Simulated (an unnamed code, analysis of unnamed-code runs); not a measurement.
# Charge state 0 of V_B-V_N in BN (P6_3/mmc)

Aim: the structure, spin and electronic states of V_B-V_N in BN (P6_3/mmc) with charge 0. The model is a cell of 128 host atoms with 1 B and 1 N taken out.

Calculated with the unnamed code; plane-wave PAW DFT, PBEsol; relaxation and single points of a defect supercell.

### 1. The structure

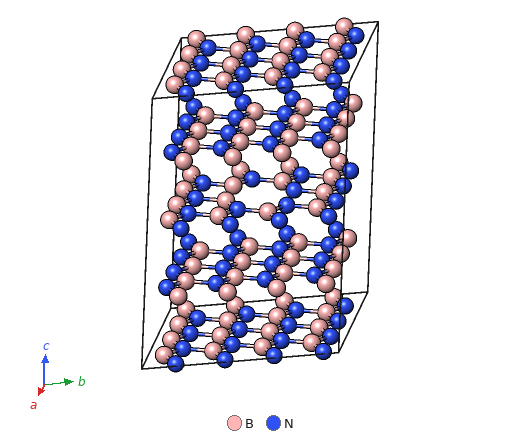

Start, viewed slightly off an axis; boron pink, nitrogen blue. Some periodic images of atoms are drawn too.

The cell holds 126 atoms: 63 B and 63 N. Cell: a = 10.016 Å, b = 10.016 Å, c = 13.322 Å, α = 90.0°, β = 90.0°, γ = 120.0°. It derives from BN (space group P6_3/mmc). Nearest the centre at fractional (0.375, 0.500, 0.375): N82 at 1.91 Å, B10 at 1.91 Å, B42 at 1.91 Å, N50 at 1.91 Å, B18 at 2.61 Å, N74 at 2.61 Å, N12 at 2.61 Å, B80 at 2.61 Å.

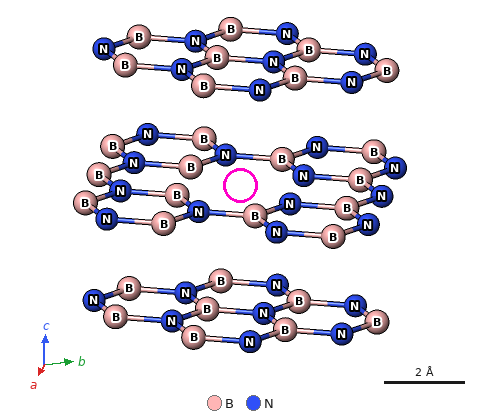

The atoms within 5 Å of the centre. A ring marks the centre wherever it is empty.

The host's dielectric constants go in as inputs: (4.79, 4.79, 2.73) for the electrons alone, (6.56, 6.56, 3.17) with the ions, from a response run on this crystal (DFPT, PBEsol) at that run's own cell.

The cell's shortest repeat is 10.0 Å.

### 2. Relaxation, PBEsol

Random displacements of about 0.05 Å break the site symmetry at the start, so that the relaxation can reach a distorted minimum if there is one. Forces are taken at the zone centre alone.

q0.relax_smeared/input.yaml reads:

```yaml
crystal:
  lattice:
    - [2.504, 0.0, 0.0]
    - [-1.252, 2.168528, 0.0]
    - [0.0, 0.0, 6.661]
  atoms:
    - { symbol: B, position: [0.33333333, 0.66666667, 0.25] }
    - { symbol: B, position: [0.66666667, 0.33333333, 0.75] }
    - { symbol: "N", position: [0.66666667, 0.33333333, 0.25] }
    - { symbol: "N", position: [0.33333333, 0.66666667, 0.75] }
  supercell: [4, 4, 2]
  defects: [{ vacancy: 49 }, { vacancy: 43 }]
basis:
  ecutwfc: 420
  xc_grid: 2
hamiltonian:
  xc: pbesol
kpoints:
  mp_grid: { grid: [1, 1, 1] }
scf:
  occupations: { method: fermi_dirac, width: 0.01 }
  max_iter: 100
output:
  forces: true
  charged_corrections:
    epsilon: [4.79, 4.79, 2.73]
    static_epsilon: [6.56, 6.56, 3.17]
    defect_position: [0.375, 0.5, 0.375]
relax:
  f_tol: 0.01
  max_steps: 80
  random_displacement: { amplitude: 0.05, seed: 8737 }
checkpoint:
  write: "../q0.relax_smeared.run"
  compress: false
  write_wavefunctions: true
  write_every: 100000
```

The run is started by

```
> dft run input.yaml --threads 4 --pin off --max-ram 14131MiB --backend cpu --events-out ev --progress --plain --runs-dir out
```

Numbers of over 12 decimals in the logs are rounded to 6 here.

Output:

```text
[... repeated set-up lines and file paths are left out, and long positions are rounded to six places ...]
Engine: dft, aarch64-unknown-linux-gnu
Pseudopotentials: kind: paw
Pseudopotential: B, paw, valence charge 3, recommended cutoff 420 eV (normal), B.paw
Pseudopotential: N, paw, valence charge 5, recommended cutoff 420 eV (normal), N.paw
Functional definition: PBEsol
  exchange = pbesol_x
  correlation = pbesol_c
Crystal: 126 atoms, lattice volume = 1157.414 Å³
Basis set: ecut = 420 eV, 22641 PW (Γ), exchange–correlation on 144×144×180 points (8 copies of the dense FFT grid, shifted against one another)
Bands: 378, of which v1, the nominal top of the filled ones, is band 252 counted from 1 (251 counted from 0)
Symmetry: 1 space group operations
k-points: 1
Non-local potential: B, projectors of the file, l = 0: 2, l = 1: 2, l = 2: 1
Non-local potential: N, projectors of the file, l = 0: 2, l = 1: 2, l = 2: 1
PAW form: soft (Blöchl's): semilocal exchange-correlation on the pseudo side does not see the compensation charge
PAW frozen core: B, regenerated for the run's functional, and the local potential with it (the file was generated under x = pbe(κ = 0.804, μ = 0.219515), c = pbe(β = 0.066725))
PAW frozen core: N, regenerated for the run's functional, and the local potential with it (the file was generated under x = pbe(κ = 0.804, μ = 0.219515), c = pbe(β = 0.066725))
PAW one-centre angular grid: B, 110 points (default); XC on 64 Gauss nodes
PAW one-centre angular grid: N, 110 points (default); XC on 64 Gauss nodes
Initial density: superposition of atomic densities (neutral atoms: chi_scale 0, normalization atom), corrected by the library's trained network
Initial wavefunctions: pseudopotential atomic-orbital guess
Functional: x = pbesol(κ = 0.804, μ = 0.123457), c = pbesol(β = 0.046)
SCF iter   1: F=—  HF=-33612.109688 eV  |F-HF|=—  |Δ(HF+E_count)|=         —  Δρ=1.29e-2  dr2=2.75e0  ethr=1.77e-3  ⟨swp⟩=7.0  Hψ=1907  notcnv=0  defer=48
preconditioner: auto → Resta (q_TF=auto, 2.375 Å⁻¹)  ε∞=3.6  [insulator: Δε(μ)=1.086 eV  Ē_g=15.343 eV  σ=0.010 eV  W_gap=1.00  n_scr=250 (ndim 8)  ℏωp=24.5 eV  f_vac=0.025  D(μ)=0.00/eV (n_scr^D=0)  ε∞_Penn≈3.6]
SCF iter   2: F=—  HF=-33611.578179 eV  |F-HF|=—  |Δ(HF+E_count)|=   5.32e-1  Δρ=1.92e-2  dr2=8.37e0  ethr=5.46e-4  ⟨swp⟩=3.0  Hψ=630  notcnv=0  defer=118  recentre
SCF iter   3: F=—  HF=-33611.812071 eV  |F-HF|=—  |Δ(HF+E_count)|=   2.34e-1  Δρ=9.13e-3  dr2=1.65e0  ethr=5.46e-4  ⟨swp⟩=2.0  Hψ=453  notcnv=0  defer=118
SCF iter   4: F=—  HF=-33611.551182 eV  |F-HF|=—  |Δ(HF+E_count)|=   2.61e-1  Δρ=5.70e-3  dr2=7.28e-1  ethr=3.28e-4  ⟨swp⟩=2.0  Hψ=498  notcnv=0  defer=121
SCF iter   5: F=—  HF=-33611.514504 eV  |F-HF|=—  |Δ(HF+E_count)|=   3.67e-2  Δρ=5.97e-3  dr2=7.42e-1  ethr=1.44e-4  ⟨swp⟩=3.0  Hψ=454  notcnv=0  defer=121
SCF iter   6: F=—  HF=-33611.435934 eV  |F-HF|=—  |Δ(HF+E_count)|=   7.86e-2  Δρ=3.37e-3  dr2=2.64e-1  ethr=1.44e-4  ⟨swp⟩=3.0  Hψ=452  notcnv=0  defer=121
SCF iter   7: F=—  HF=-33611.513494 eV  |F-HF|=—  |Δ(HF+E_count)|=   7.76e-2  Δρ=2.10e-2  dr2=1.11e1  ethr=5.25e-5  ⟨swp⟩=2.0  Hψ=438  notcnv=0  defer=121  recentre
SCF iter   8: F=—  HF=-33611.443394 eV  |F-HF|=—  |Δ(HF+E_count)|=   7.01e-2  Δρ=3.34e-3  dr2=2.71e-1  ethr=5.25e-5  ⟨swp⟩=2.0  Hψ=333  notcnv=0  defer=121
SCF iter   9: F=—  HF=-33611.425015 eV  |F-HF|=—  |Δ(HF+E_count)|=   1.84e-2  Δρ=2.24e-3  dr2=1.27e-1  ethr=5.25e-5  ⟨swp⟩=2.0  Hψ=259  notcnv=0  defer=121
SCF iter  10: F=—  HF=-33611.419574 eV  |F-HF|=—  |Δ(HF+E_count)|=   5.44e-3  Δρ=1.55e-3  dr2=5.95e-2  ethr=2.52e-5  ⟨swp⟩=1.0  Hψ=435  notcnv=0  defer=121
SCF iter  11: F=—  HF=-33611.418691 eV  |F-HF|=—  |Δ(HF+E_count)|=   8.84e-4  Δρ=2.48e-3  dr2=1.53e-1  ethr=1.18e-5  ⟨swp⟩=2.0  Hψ=451  notcnv=0  defer=121  recentre
SCF iter  12: F=—  HF=-33611.417040 eV  |F-HF|=—  |Δ(HF+E_count)|=   1.65e-3  Δρ=7.73e-4  dr2=1.37e-2  ethr=1.18e-5  ⟨swp⟩=2.0  Hψ=258  notcnv=0  defer=121
SCF iter  13: F=—  HF=-33611.416916 eV  |F-HF|=—  |Δ(HF+E_count)|=   1.24e-4  Δρ=5.59e-4  dr2=7.83e-3  ethr=2.72e-6  ⟨swp⟩=2.0  Hψ=258  notcnv=0  defer=121
SCF iter  14: F=—  HF=-33611.416748 eV  |F-HF|=—  |Δ(HF+E_count)|=   1.68e-4  Δρ=1.29e-4  dr2=2.16e-4  ethr=1.55e-6  ⟨swp⟩=1.0  Hψ=257  notcnv=0  defer=121
SCF iter  15: F=—  HF=-33611.416643 eV  |F-HF|=—  |Δ(HF+E_count)|=   1.06e-4  Δρ=1.35e-4  dr2=4.57e-4  ethr=4.29e-8  ⟨swp⟩=2.0  Hψ=447  notcnv=0  defer=121
SCF iter  16: F=—  HF=-33611.416640 eV  |F-HF|=—  |Δ(HF+E_count)|=   2.95e-6  Δρ=1.11e-4  dr2=3.01e-4  ethr=4.29e-8  ⟨swp⟩=2.0  Hψ=258  notcnv=0  defer=121
SCF iter  17: F=—  HF=-33611.416636 eV  |F-HF|=—  |Δ(HF+E_count)|=   4.21e-6  Δρ=5.46e-5  dr2=7.24e-5  ethr=4.29e-8  ⟨swp⟩=1.0  Hψ=257  notcnv=0  defer=121
SCF iter  18: F=—  HF=-33611.416634 eV  |F-HF|=—  |Δ(HF+E_count)|=   1.24e-6  Δρ=1.37e-5  dr2=4.56e-6  ethr=1.44e-8  ⟨swp⟩=1.0  Hψ=257  notcnv=0  defer=121
SCF iter  19: F=-33611.416634 eV  HF=-33611.416634 eV  |F-HF|=4.04e-7  |Δ(HF+E_count)|=   6.97e-8  Δρ=4.48e-6  dr2=4.68e-7  ethr=4.96e-10  ⟨swp⟩=3.0  Hψ=635  notcnv=0
SCF 1 converged in 19 iterations: F = -33611.416634 eV  dr2 = 4.68e-7
  greatest PAW one-centre occupation: 0.806 electrons in one spin orbital (limit 2), on the N atom at site 11 (counted from 0), in its partial waves of l = 0
relax step   1: F+E_penalty+E_count = -33611.41663391 eV  Δ(F+E_penalty+E_count) = +0.000e0 eV  max|allowed force component| = 4.240e0 eV/Å  Δτ_max = 0.0000 Å  (19 SCF iters, dr2 threshold 2.50e-6 eV, accepted)
[... the SCF cycles and remarks between the steps are left out from here to the last step ...]
relax step   2: F+E_penalty+E_count = -33615.86987170 eV  Δ(F+E_penalty+E_count) = -4.453e0 eV  max|allowed force component| = 1.956e0 eV/Å  Δτ_max = 0.1614 Å  (11 SCF iters, dr2 threshold 1.00e-4 eV, accepted)
relax step   3: F+E_penalty+E_count = -33617.37412215 eV  Δ(F+E_penalty+E_count) = -1.504e0 eV  max|allowed force component| = 1.029e0 eV/Å  Δτ_max = 0.1861 Å  (8 SCF iters, dr2 threshold 1.00e-4 eV, accepted)
relax step   4: F+E_penalty+E_count = -33617.49747270 eV  Δ(F+E_penalty+E_count) = -1.234e-1 eV  max|allowed force component| = 9.669e-1 eV/Å  Δτ_max = 0.1921 Å  (7 SCF iters, dr2 threshold 1.00e-4 eV, accepted)
relax step   5: F+E_penalty+E_count = -33617.59676939 eV  Δ(F+E_penalty+E_count) = -9.930e-2 eV  max|allowed force component| = 2.588e-1 eV/Å  Δτ_max = 0.0767 Å  (7 SCF iters, dr2 threshold 1.00e-4 eV, accepted)
relax step   6: F+E_penalty+E_count = -33617.60954452 eV  Δ(F+E_penalty+E_count) = -1.278e-2 eV  max|allowed force component| = 1.972e-1 eV/Å  Δτ_max = 0.0491 Å  (8 SCF iters, dr2 threshold 4.80e-6 eV, accepted)
relax step   7: F+E_penalty+E_count = -33617.61328302 eV  Δ(F+E_penalty+E_count) = -3.738e-3 eV  max|allowed force component| = 9.652e-2 eV/Å  Δτ_max = 0.0202 Å  (7 SCF iters, dr2 threshold 2.79e-6 eV, accepted)
relax step   8: F+E_penalty+E_count = -33617.61384081 eV  Δ(F+E_penalty+E_count) = -5.578e-4 eV  max|allowed force component| = 6.153e-3 eV/Å  Δτ_max = 0.0030 Å  (6 SCF iters, dr2 threshold 2.23e-6 eV, accepted)
iter 1 solved again at ethr=7.96e-11 eV; its pass at ethr=3.10e-3 eV (dr2=4.01e-7 eV) is discarded
SCF iter   1: F=—  HF=-33617.613899 eV  |F-HF|=—  |Δ(HF+E_count)|=         —  Δρ=4.76e-6  dr2=4.01e-7  ethr=7.96e-11  ⟨swp⟩=1.0  Hψ=1050  notcnv=0  defer=121
SCF iter   2: F=—  HF=-33617.613841 eV  |F-HF|=—  |Δ(HF+E_count)|=   5.78e-5  Δρ=3.01e-6  dr2=2.01e-7  ethr=7.95e-11  ⟨swp⟩=2.0  Hψ=509  notcnv=0  defer=121
SCF iter   3: F=—  HF=-33617.613841 eV  |F-HF|=—  |Δ(HF+E_count)|=   2.74e-8  Δρ=4.91e-6  dr2=3.90e-7  ethr=3.98e-11  ⟨swp⟩=2.0  Hψ=483  notcnv=0  defer=121
SCF iter   4: F=-33617.613841 eV  HF=-33617.613841 eV  |F-HF|=1.84e-8  |Δ(HF+E_count)|=   4.12e-8  Δρ=1.30e-6  dr2=2.44e-8  ethr=1.98e-11  ⟨swp⟩=2.0  Hψ=1078  notcnv=0
SCF 9 converged in 4 iterations: F = -33617.613841 eV  dr2 = 2.44e-8
relax step   9: F+E_penalty+E_count = -33617.61384090 eV  Δ(F+E_penalty+E_count) = -9.293e-8 eV  max|allowed force component| = 6.070e-3 eV/Å  Δτ_max = 0.0000 Å  (4 SCF iters, accepted)
NSCF: frozen V_eff on 1 k-points
the band table was solved once a step of the walk had ended and its energy, with any forces and stress, was formed, with the checks that follow a solve (1732 applications of the Hamiltonian). They found nothing against the state; [...]
SCF converged after 4 iterations
Free energy (F): -33617.613841 eV
Harris-Foulkes:  -33617.613841 eV  (|F-HF|=1.84e-8)
Internal energy: -33617.613841 eV  (E = F + TS)
E sigma→0 (E₀):  -33617.613841 eV
Fermi energy:    4.559420 eV
--- Per-component energies (eV) ---
  E_band       = -1313.650895
  E_kinetic    = 11484.052741
  E_local      = -22165.563566  (includes V_loc(G=0)·N_el)
  E_nonlocal   = 3648.897797
  E_hartree    = 7154.197709
  E_xc         = -5735.056663
  E_vxc        = -7146.012790  (∫ρ·V_xc dr)
  E_paw        = -12529.047564  (= ΣΔE_a)
  E_vpaw       = -1443.427464  (= ΣTr[D̂ρ^β])
  E_aug_tail   = 0.006171  (compensation charges beyond the density's cutoff)
  E_ewald      = -15477.797480
  E_core_change = 2.697015  (= ΣΔE_core)
  E_smearing   = -0.000000  (= −TS)
  E_closure    = 0.000000  (closes the sum)
  Σ components = -33617.613841   (vs F -33617.613841, Δ=0.00e0)
--- Forces (eV/Å), atoms counted from 1 ---
  atom   1  B      0.00066074    -0.00056489     0.00069578
  atom   2  B      0.00011577     0.00305944    -0.00022176
  [... 7 atoms left out ...]
  atom  10  B     -0.00079872     0.00076530     0.00002526
  [... 1 atom left out ...]
  atom  12  N     -0.00239839    -0.00242512    -0.00041980
  [... 5 atoms left out ...]
  atom  18  B      0.00043221     0.00211343     0.00027924
  [... 17 atoms left out ...]
  atom  36  N      0.00246067     0.00092768     0.00021017
  [... 5 atoms left out ...]
  atom  42  B      0.00280372     0.00193245     0.00024396
  [... 7 atoms left out ...]
  atom  50  N     -0.00109562    -0.00496301     0.00055879
  [... 5 atoms left out ...]
  atom  56  B     -0.00227118     0.00243227     0.00068291
  [... 17 atoms left out ...]
  atom  74  N      0.00201209    -0.00285835     0.00008109
  [... 5 atoms left out ...]
  atom  80  B     -0.00134918     0.00238868     0.00023050
  [... 1 atom left out ...]
  atom  82  N      0.00128105    -0.00281935    -0.00074005
  [... 44 atoms left out ...]
  max |Σ_I F_I| component: 1.44e-4 eV/Å
--- Band table (eV) ---
  k-point 0: bands = ["-13.2519", "-13.1196", "-13.1022", "-12.9600", [... 370 left out ...] "16.1252", "16.1292", "16.2016", "16.2027"]
--- Relaxed structure (9 steps of the walk, 9 accepted, 0 SCFs on fresh bases) ---
  F+E_penalty+E_count = -33617.61384090 eV   max|allowed force component| = 6.070e-3 eV/Å
  atoms:
    - { symbol: B, position: [0.083400, 0.166996, 0.126273] }
    - { symbol: B, position: [0.161823, 0.073767, 0.375176] }
    [... 7 atoms left out ...]
    - { symbol: B, position: [0.185660, 0.327117, 0.375178] }
    [... 1 atom left out ...]
    - { symbol: N, position: [0.099414, 0.414382, 0.375179] }
    [... 5 atoms left out ...]
    - { symbol: B, position: [0.181021, 0.580391, 0.375162] }
    [... 17 atoms left out ...]
    - { symbol: N, position: [0.327868, 0.162387, 0.375171] }
    [... 5 atoms left out ...]
    - { symbol: B, position: [0.391325, 0.327110, 0.375167] }
    [... 7 atoms left out ...]
    - { symbol: N, position: [0.346818, 0.678485, 0.375137] }
    [... 5 atoms left out ...]
    - { symbol: B, position: [0.424779, 0.840149, 0.375153] }
    [... 17 atoms left out ...]
    - { symbol: N, position: [0.564844, 0.414379, 0.375164] }
    [... 5 atoms left out ...]
    - { symbol: B, position: [0.649251, 0.580387, 0.375167] }
    [... 1 atom left out ...]
    - { symbol: N, position: [0.581551, 0.678485, 0.375193] }
    [... 44 atoms left out ...]
```

Wall time 1.8 min (4 threads of Arm Neoverse V2, shared host); peak memory 1.6 GiB; 6.8 min of CPU time.

The steps of the relaxation:

```tsv
step	energy less that of the first step (eV)	largest force component (eV/Å)
1	0.0000	4.2404
2	-4.4532	1.9558
3	-5.9575	1.0286
4	-6.0808	0.9669
5	-6.1801	0.2588
6	-6.1929	0.1972
7	-6.1966	0.0965
8	-6.1972	0.0062
9	-6.1972	0.0061
```

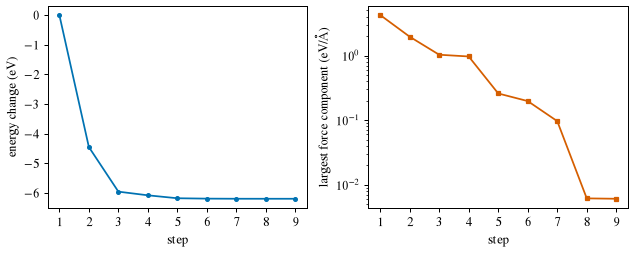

Energy and largest force along the relaxation.

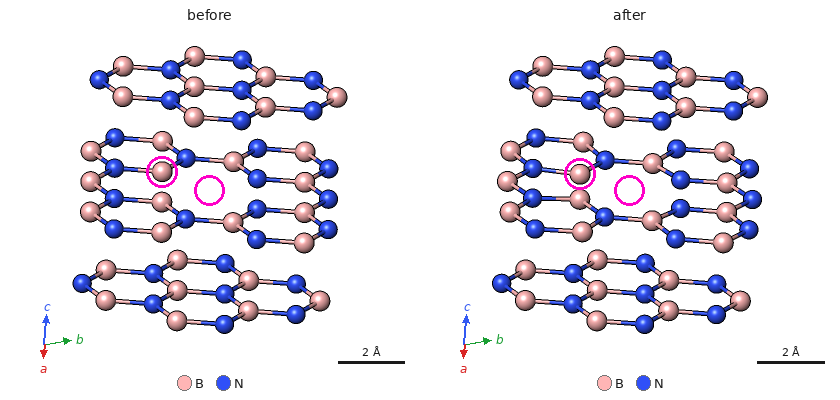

Before and after: the atoms that start within 5 Å of the centre. B10, which moves most, is ringed if it is among them. A ring with no atom in it marks the empty centre.

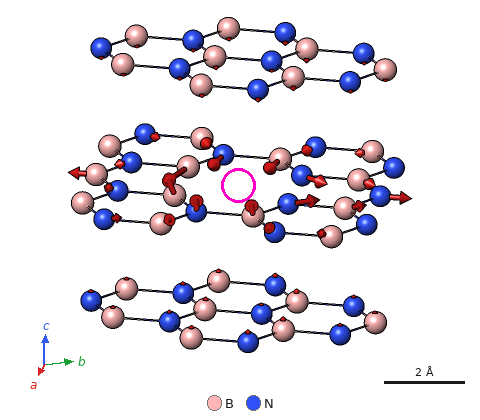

Displacements in the relaxation from the typed sites near the centre, exaggerated, the mean shift taken out; the longest in the cell stands for 0.23 Å. A ring marks the centre wherever it is empty.

The atoms that moved most (Å, from the sites as typed, ahead of the random displacement, the mean shift of all atoms taken out):

```tsv
atom	dx	dy	dz	length
B10	0.222	-0.057	0.000	0.229
B42	-0.222	-0.057	0.000	0.229
N12	0.173	-0.023	0.000	0.175
N74	-0.173	-0.023	0.000	0.174
B18	0.159	-0.029	0.000	0.162
B80	-0.159	-0.029	0.000	0.161
N50	0.077	0.099	-0.001	0.125
N82	-0.076	0.099	0.000	0.125
```

The largest force component ends at 0.0061 eV/Å, within the tolerance of 0.01 eV/Å. The energy fell by 6.20 eV, counted from the randomly displaced start.

The atoms nearest to the centre after the run:

```tsv
atom	distance (Å)
B42	1.819
B10	1.820
N82	1.944
N50	1.944
N74	2.446
B80	2.446
N12	2.447
B18	2.447
```

(Part 1 of 2 ends here.)

[Logs are printed without paths, hosts, clocks, repeated set-up lines and the standing remarks that a program may print on its own settings, such as how far it seeks lower states.]

[Hosts, paths, dates, database ids (printed as entryN), source tags and the programs' standing remarks are cut or masked in the printed files.]

[A defect's name tells the site on which it was built; relaxed atoms can leave that site.]

[For some hosts the program warned that the k-mesh of the response run may be too coarse for force constants and the static dielectric constant; such warnings are not shown here.]
